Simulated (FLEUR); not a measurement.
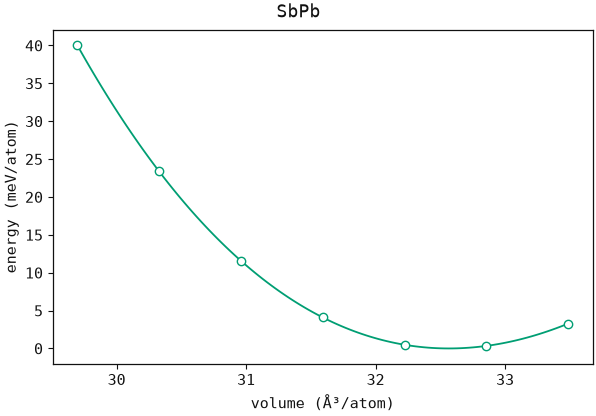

The picture above shows the energy against volume for SbPb, space group Fm-3m (No. 225).

Cell as given: a = 4.471 Å, b = 4.471 Å, c = 4.471 Å, α = 60.00°, β = 60.00°, γ = 60.00°; 2 atoms.

Method: all-electron LAPW DFT, no spin polarisation; energies at scaled volumes of the given cell, shape and fractions fixed, counted from the fit's minimum, third-order Birch-Murnaghan fit (FLEUR MaX-R8.1 (later development tree)). Level: PBE.

| setting | value |
| --- | --- |
| k mesh | 7×7×7 |
| occupations | Fermi–Dirac |
| smearing width | 0.05 eV |
| potentials | all electron |
| program settings | basis FLAPW, kmax 4.1 1/bohr |

Give the fitted equation-of-state parameters.

A third-order Birch–Murnaghan fit gives V0 = 32.57 Å³/atom, B0 = 42.5 GPa and B′ = 4.8.

Caveats: spin-orbit coupling left out, heavy elements.
